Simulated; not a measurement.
# AlCl2HSe: one molecule under many settings

Aim: run AlCl2HSe under a spread of inputs, and see what each costs and gives.

The runs use an electronic-structure code, Gaussian basis; the settings change from run to run.

## 1. The geometry

The structure was relaxed beforehand with PBE0-D4 in a triple-zeta def2 set.

5 atoms, charge 0, spin multiplicity 1.

Atoms are counted from 1 here; the program's logs count them from 0.

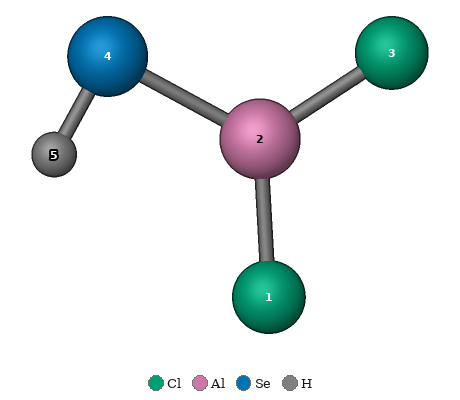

The geometry (chlorine teal, aluminium pink, selenium blue, hydrogen grey); atoms are numbered from 1 in the order of the file.

## 2. SVWN5/6-31G*

Options: charge -1, multiplicity 2, a grid of angular degree 23, high accuracy.

File in.yaml:

```yaml
crystal:
  periodic: [false, false, false]
  atoms:
    - {symbol: Cl, position_ang: [-1.129102, -1.388582, 1.240079]}
    - {symbol: Al, position_ang: [0.378774, -0.407396, 0.195226]}
    - {symbol: Cl, position_ang: [2.327249, -1.125361, 0.281040]}
    - {symbol: Se, position_ang: [-0.051812, 1.460302, -1.058798]}
    - {symbol: H, position_ang: [-1.475208, 1.387438, -0.698949]}
basis:
  gaussian: {orbitals: "6-31G*", final_grid: {core_spheres: 8, valence_spheres: 7, degree: 23}}
total_charge: -1
magnetization: {spin_polarized: true, initial_magnetization: 1}
hamiltonian: {xc: {name: SVWN5}}
accuracy: high
output: {forces: true}
```

Command:

```bash
dft run in.yaml --threads 2 --pin off --events-out ev --progress --plain --max-ram 32768MiB --backend cpu
```

Log:

```text
Functional definition: SVWN5
  name "SVWN5"
  cite "Dirac, Proc. Camb. Phil. Soc. 26, 376 (1930) doi:10.1017/S0305004100016108"
  cite "Slater, Phys. Rev. 81, 385 (1951) doi:10.1103/PhysRev.81.385"
  cite "Vosko, Wilk & Nusair, Can. J. Phys. 58, 1200 (1980) doi:10.1139/p80-159"
  exchange = slater_x
  correlation = vwn5_c
1750 factors; integrals over basis functions are off by at most 9.9e-9 eV
mean field evaluation 1: about -96801.5688 eV, gradient 1.0e1 eV
mean field evaluation 2: about -96801.3243 eV, gradient 8.9e0 eV
mean field evaluation 4: about -96801.9131 eV, gradient 2.7e-1 eV
mean field evaluation 8: about -96801.9083 eV, gradient 1.9e-1 eV
mean field evaluation 16: about -96801.9088 eV, gradient 7.8e-5 eV
mean field evaluation 32: about -96801.8878 eV, gradient 1.4e0 eV
mean field -96801.90883961 eV, -3557.4045351653 hartree, gradient 7.2e-8 eV, S^2 0.751805; 4 other end points of the search recorded, 0 dependent functions left out
the calculation of the forces begins
reference -96801.90884288 eV, -3557.4045352855 hartree; 42, 41 occupied and 52, 53 virtual orbitals, 1750 factors
Total energy: -96801.90884288 eV, -3557.4045352855 hartree
Atom 0 at    -1.129102    -1.388582     1.240079 Å, force    -1.517970    -0.982081     1.049122 eV/Å
Atom 1 at     0.378774    -0.407396     0.195226 Å, force    -0.146204     0.156791    -0.087399 eV/Å
Atom 2 at     2.327249    -1.125361     0.281040 Å, force     1.912231    -0.643419     0.042563 eV/Å
Atom 3 at    -0.051812     1.460302    -1.058798 Å, force     0.111478     1.528168    -1.126310 eV/Å
Atom 4 at    -1.475208     1.387438    -0.698949 Å, force    -0.359535    -0.059458     0.122024 eV/Å
Dipole moment:    -0.177366     0.316318    -0.188977 e Å
```

Run time: 6.5 s. Hardware: 2 threads, shared host.

Largest force 2.090 eV/Å, ⟨S²⟩ 0.752.

## 3. SPW92/def2-mTZVP

in.yaml: that of step 2 with these lines changed.

```diff
@@ -9,7 +9,4 @@
 basis:
-  gaussian: {orbitals: "6-31G*", final_grid: {core_spheres: 8, valence_spheres: 7, degree: 23}}
-total_charge: -1
-magnetization: {spin_polarized: true, initial_magnetization: 1}
-hamiltonian: {xc: {name: SVWN5}}
-accuracy: high
+  gaussian: {orbitals: def2-mTZVP}
+hamiltonian: {xc: {name: SPW92}}
 output: {forces: true}
```

Launched as before.

Log:

```text
Functional definition: SPW92
  name "SPW92"
  cite "Dirac, Proc. Camb. Phil. Soc. 26, 376 (1930) doi:10.1017/S0305004100016108"
  cite "Slater, Phys. Rev. 81, 385 (1951) doi:10.1103/PhysRev.81.385"
  cite "Perdew & Wang, Phys. Rev. B 45, 13244 (1992) doi:10.1103/PhysRevB.45.13244"
  exchange = slater_x
  correlation = pw_c
1103 factors; their error is unknown
mean field evaluation 1: about -96809.4096 eV, gradient 2.5e1 eV
mean field evaluation 2: about -96808.5926 eV, gradient 3.1e1 eV
mean field evaluation 4: about -96810.9091 eV, gradient 1.7e0 eV
mean field evaluation 8: about -96810.9167 eV, gradient 2.1e-2 eV
mean field evaluation 16: about -96810.8654 eV, gradient 4.4e-5 eV
mean field -96810.86541150 eV, -3557.7336831114 hartree, gradient 4.4e-5 eV, S^2 0.000000; 0 other end points of the search recorded, 0 dependent functions left out
the calculation of the forces begins
reference -96810.86544702 eV, -3557.7336844165 hartree; 41, 41 occupied and 64, 64 virtual orbitals, 1103 factors
Total energy: -96810.86544702 eV, -3557.7336844165 hartree
Atom 0 at    -1.129102    -1.388582     1.240079 Å, force    -0.025941    -0.015460     0.016076 eV/Å
Atom 1 at     0.378774    -0.407396     0.195226 Å, force    -0.008606     0.129361    -0.091444 eV/Å
Atom 2 at     2.327249    -1.125361     0.281040 Å, force     0.010672    -0.005884     0.002674 eV/Å
Atom 3 at    -0.051812     1.460302    -1.058798 Å, force     0.392193    -0.086335    -0.024495 eV/Å
Atom 4 at    -1.475208     1.387438    -0.698949 Å, force    -0.368319    -0.021682     0.097188 eV/Å
Dipole moment:    -0.199823     0.175459    -0.083450 e Å
```

It took 1.8 s on 2 threads, shared host.

Largest force 0.402 eV/Å, dipole 1.34 D.

## 4. SVWN5/STO-3G

This run has the search for lower states set to light.

in.yaml: that of step 3 with these lines changed.

```diff
@@ -9,4 +9,5 @@
 basis:
-  gaussian: {orbitals: def2-mTZVP}
-hamiltonian: {xc: {name: SPW92}}
+  gaussian: {orbitals: STO-3G}
+hamiltonian: {xc: {name: SVWN5}}
+scf: {lower_state_search: light}
 output: {forces: true}
```

Launched as before.

Log:

```text
Functional definition: SVWN5
  name "SVWN5"
  cite "Dirac, Proc. Camb. Phil. Soc. 26, 376 (1930) doi:10.1017/S0305004100016108"
  cite "Slater, Phys. Rev. 81, 385 (1951) doi:10.1103/PhysRev.81.385"
  cite "Vosko, Wilk & Nusair, Can. J. Phys. 58, 1200 (1980) doi:10.1139/p80-159"
  exchange = slater_x
  correlation = vwn5_c
479 factors; integrals over basis functions are off by at most 6.1e-5 eV
mean field evaluation 1: about -95719.7465 eV, gradient 3.4e1 eV
mean field evaluation 2: about -95708.3360 eV, gradient 6.5e1 eV
mean field evaluation 4: about -95724.5891 eV, gradient 2.8e0 eV
mean field evaluation 8: about -95724.6279 eV, gradient 1.7e-2 eV
mean field -95724.62788496 eV, -3517.8151902890 hartree, gradient 4.9e-5 eV, S^2 0.000000; 0 other end points of the search recorded, 0 dependent functions left out
the calculation of the forces begins
reference -95724.62790410 eV, -3517.8151909925 hartree; 41, 41 occupied and 5, 5 virtual orbitals, 479 factors
Total energy: -95724.62790410 eV, -3517.8151909925 hartree
Atom 0 at    -1.129102    -1.388582     1.240079 Å, force     0.278942     0.184714    -0.196620 eV/Å
Atom 1 at     0.378774    -0.407396     0.195226 Å, force     0.036484     0.734214    -0.537844 eV/Å
Atom 2 at     2.327249    -1.125361     0.281040 Å, force    -0.410374     0.081924     0.032808 eV/Å
Atom 3 at    -0.051812     1.460302    -1.058798 Å, force     0.048789    -1.083150     0.768750 eV/Å
Atom 4 at    -1.475208     1.387438    -0.698949 Å, force     0.046159     0.082299    -0.067094 eV/Å
Dipole moment:    -0.309819     0.235106    -0.102667 e Å
```

It took 1.1 s on 2 threads, shared host.

Largest force 1.329 eV/Å, dipole 1.93 D.

## 5. wB97/cc-pVDZ

in.yaml: that of step 4 with these lines changed.

```diff
@@ -9,5 +9,4 @@
 basis:
-  gaussian: {orbitals: STO-3G}
-hamiltonian: {xc: {name: SVWN5}}
-scf: {lower_state_search: light}
+  gaussian: {orbitals: cc-pVDZ}
+hamiltonian: {xc: {name: wB97}}
 output: {forces: true}
```

Same command.

Log:

```text
Functional definition: wB97
  name "wB97"
  cite "Chai & Head-Gordon, J. Chem. Phys. 128, 084106 (2008) doi:10.1063/1.2834918"
  cite "Becke, J. Chem. Phys. 107, 8554 (1997) doi:10.1063/1.475007"
  parameter omega = 0.4/bohr
  parameter cx1 = 1.13116
  parameter cx2 = -2.74915
  parameter cx3 = 12.0900
  parameter cx4 = -5.71642
  parameter css1 = -2.55352
  parameter css2 = 11.8926
  parameter css3 = -26.9452
  parameter css4 = 17.0927
  parameter cos1 = 3.99051
  parameter cos2 = -17.0066
  parameter cos3 = 1.07292
  parameter cos4 = 8.88211
  # The coefficients of nought are those of the uniform gas.
  exchange = spin_sum(e_x_unif_sr(omega)*poly(b97_u_x, 1, cx1, cx2, cx3, cx4)) + exact_x_lr(omega)
  correlation = spin_sum(e_c_pw_same_spin*poly(b97_u_same, 1, css1, css2, css3, css4))
      + integral(e_c_pw_opposite_spin*poly(b97_u_opposite, 1, cos1, cos2, cos3, cos4))
941 factors; integrals over basis functions are off by at most 1.2e-3 eV
305 factors; integrals over basis functions are off by at most 1.7e-5 eV
mean field evaluation 1: about -97014.9601 eV, gradient 1.9e1 eV
mean field evaluation 2: about -97015.8812 eV, gradient 1.1e1 eV
mean field evaluation 4: about -97016.2313 eV, gradient 3.4e-1 eV
mean field evaluation 8: about -97016.2298 eV, gradient 6.1e-3 eV
mean field -97016.22978953 eV, -3565.2806848029 hartree, gradient 3.4e-5 eV, S^2 0.000000; 0 other end points of the search recorded, 0 dependent functions left out
the calculation of the forces begins
reference -97016.22978046 eV, -3565.2806844695 hartree; 41, 41 occupied and 45, 45 virtual orbitals, 941 factors
Total energy: -97016.22978046 eV, -3565.2806844695 hartree
Atom 0 at    -1.129102    -1.388582     1.240079 Å, force    -0.290116    -0.187384     0.199065 eV/Å
Atom 1 at     0.378774    -0.407396     0.195226 Å, force    -0.056089     0.347428    -0.238248 eV/Å
Atom 2 at     2.327249    -1.125361     0.281040 Å, force     0.385588    -0.160248     0.030842 eV/Å
Atom 3 at    -0.051812     1.460302    -1.058798 Å, force    -0.072358    -0.026750     0.032844 eV/Å
Atom 4 at    -1.475208     1.387438    -0.698949 Å, force     0.032976     0.026954    -0.024503 eV/Å
Dipole moment:    -0.187482     0.162552    -0.076815 e Å
```

Run time: 5.5 s. Hardware: 2 threads, shared host.

Largest force 0.425 eV/Å, dipole 1.25 D.

## 6. PBE0/def2-mTZVPP

Options: charge +1, multiplicity 2, D3(BJ) with three-body dispersion, the search for lower states set to light.

in.yaml: that of step 5 with these lines changed.

```diff
@@ -9,4 +9,7 @@
 basis:
-  gaussian: {orbitals: cc-pVDZ}
-hamiltonian: {xc: {name: wB97}}
+  gaussian: {orbitals: def2-mTZVPP}
+total_charge: 1
+magnetization: {spin_polarized: true, initial_magnetization: 1}
+hamiltonian: {xc: {name: PBE0}, dispersion: d3bjatm}
+scf: {lower_state_search: light}
 output: {forces: true}
```

Same command.

Log:

```text
Functional definition: PBE0
  name "PBE0"
  cite "Adamo & Barone, J. Chem. Phys. 110, 6158 (1999) doi:10.1063/1.478522"
  cite "Perdew, Burke & Ernzerhof, Phys. Rev. Lett. 77, 3865 (1996) doi:10.1103/PhysRevLett.77.3865"
  parent pbe
  parameter a = 0.25
  parameter kappa = 0.804
  parameter beta = 0.06672455060314922
  exchange = (1 - a)*pbe_x(kappa = kappa, mu = beta*pi^2/3) + a*exact_x
  correlation = pbe_c(beta = beta)
1051 factors; integrals over basis functions are off by at most 9.4e-4 eV
mean field evaluation 1: about -96981.4999 eV, gradient 2.4e1 eV
mean field evaluation 2: about -96971.9047 eV, gradient 4.3e1 eV
mean field evaluation 4: about -96984.7012 eV, gradient 3.1e0 eV
mean field evaluation 8: about -96984.8162 eV, gradient 1.7e-1 eV
mean field evaluation 16: about -96984.8166 eV, gradient 8.8e-4 eV
mean field evaluation 32: about -96983.9568 eV, gradient 6.4e0 eV
mean field -96984.81662635 eV, -3564.1262723487 hartree, gradient 4.0e-5 eV, S^2 0.753853; 6 other end points of the search recorded, 0 dependent functions left out
the calculation of the forces begins
reference -96984.81665516 eV, -3564.1262734075 hartree; 41, 40 occupied and 76, 77 virtual orbitals, 1051 factors
Total energy: -96984.96917550 eV, -3564.1318784266 hartree
Atom 0 at    -1.129102    -1.388582     1.240079 Å, force     0.190409     0.555535    -0.443748 eV/Å
Atom 1 at     0.378774    -0.407396     0.195226 Å, force     0.731586    -2.614693     1.728108 eV/Å
Atom 2 at     2.327249    -1.125361     0.281040 Å, force    -0.460602     0.482595    -0.247027 eV/Å
Atom 3 at    -0.051812     1.460302    -1.058798 Å, force    -0.182193     1.491323    -1.035154 eV/Å
Atom 4 at    -1.475208     1.387438    -0.698949 Å, force    -0.279201     0.085240    -0.002178 eV/Å
Dipole moment:    -0.399525     0.802410    -0.492703 e Å
```

Run time: 14 s. Hardware: 2 threads, shared host; peak memory 0.41 GiB.

Largest force 3.218 eV/Å, ⟨S²⟩ 0.754.

(Continued in part 2 of 2.)
